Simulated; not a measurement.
## Run report: CH₆AlS (charge +1), single-point calculation

The run: single-point calculation of CH₆AlS, charge +1, SMILES [CH3][AlH][SH2+]. Method and program: RHF-CCSD(T), frozen core/def2-TZVPP.

The geometry is a minimum found at another level. The geometry comes from this level: PBE0-D4/def2-TZVP.

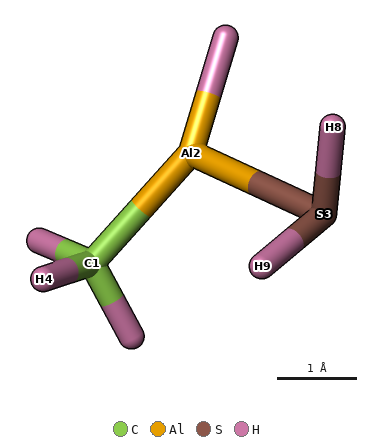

Fig. 1: The input geometry (stick view, seen at a tilt; atoms are numbered from 1 in the order of the input). Sticks mark near contacts.

## Input
```yaml
crystal:
  periodic: [false, false, false]
  atoms:
    - {symbol: C, position_ang: [-0.815272, 1.054890, -0.803457]}
    - {symbol: Al, position_ang: [0.657120, -0.152540, -0.616323]}
    - {symbol: S, position_ang: [0.241300, -1.682220, 1.231134]}
    - {symbol: H, position_ang: [-0.860399, 1.755701, 0.036327]}
    - {symbol: H, position_ang: [-1.769597, 0.521143, -0.841118]}
    - {symbol: H, position_ang: [-0.714820, 1.638835, -1.721862]}
    - {symbol: H, position_ang: [2.037337, -0.612871, -1.185202]}
    - {symbol: H, position_ang: [1.480161, -1.707980, 1.763940]}
    - {symbol: H, position_ang: [-0.255831, -0.814968, 2.136550]}
basis:
  gaussian: {orbitals: def2-TZVPP}
total_charge: 1
correlation: {method: ccsd_t}
```

Launched with:
```bash
dft run in.yaml --threads 2 --pin off --events-out ev --progress --plain --max-ram 4352MiB
```

## What the program printed
```
Functional definition: HF
  name "HF"
  cite "Fock, Z. Phys. 61, 126 (1930) doi:10.1007/BF01340294"
  parent pbe
  exchange = exact_x
  correlation = 0
1125 factors; integrals over basis functions are off by at most 9.5e-4 eV
mean field evaluation 1: about -18516.2958 eV, gradient 4.0e1 eV
mean field evaluation 2: about -18516.4087 eV, gradient 4.0e1 eV
mean field evaluation 4: about -18520.6189 eV, gradient 2.9e0 eV
mean field evaluation 8: about -18520.6730 eV, gradient 2.0e-1 eV
mean field evaluation 16: about -18519.6651 eV, gradient 1.8e1 eV
mean field -18520.67326559 eV, -680.6221887474 hartree, gradient 9.6e-6 eV, S^2 0.000000; 0 other end points of the search recorded, 0 dependent functions left out
11 core orbitals not correlated: weight in the atoms' cores, before any rotation towards them, 1.000 or more for the frozen orbitals, at most 0.000 for the correlated occupied ones
reference -18520.67326559 eV, -680.6221887474 hartree; 9, 9 occupied and 179, 179 virtual orbitals, 1125 factors
second order -11.81866781 eV of doubles, -0.00000000 eV of singles
cycle   1  -12.74009785 eV  change   -9.2e-1 eV  update   7.4e-2
cycle   2  -13.10953699 eV  change   -3.7e-1 eV  update   2.3e-2
cycle   3  -13.14379232 eV  change   -3.4e-2 eV  update   7.5e-3
cycle   4  -13.14125677 eV  change    2.5e-3 eV  update   2.2e-3
cycle   5  -13.14059979 eV  change    6.6e-4 eV  update   7.4e-4
cycle   6  -13.14040238 eV  change    2.0e-4 eV  update   2.4e-4
cycle   7  -13.14039028 eV  change    1.2e-5 eV  update   7.2e-5
cycle   8  -13.14040434 eV  change   -1.4e-5 eV  update   2.6e-5
cycle   9  -13.14040228 eV  change    2.1e-6 eV  update   8.4e-6
perturbative correction -0.48538019 eV, -0.0178373931 hartree
Total energy: -18534.29904806 eV, -681.1229270172 hartree
```

## Key numbers

- outcome: converged
- total energy: −18534.2990 eV
- mean-field energy: −18520.6733 eV
- CCSD correlation: −13.1404 eV
- (T) correction: −0.4854 eV
- T1 diagnostic: 0.010
- SCF solution under orbital rotations: stable
- hardware: 2 threads of Arm Neoverse V1, 23 GiB of memory available, shared host
- wall time: 36 s (CPU time 71 s)
- peak memory: 2.2 GiB
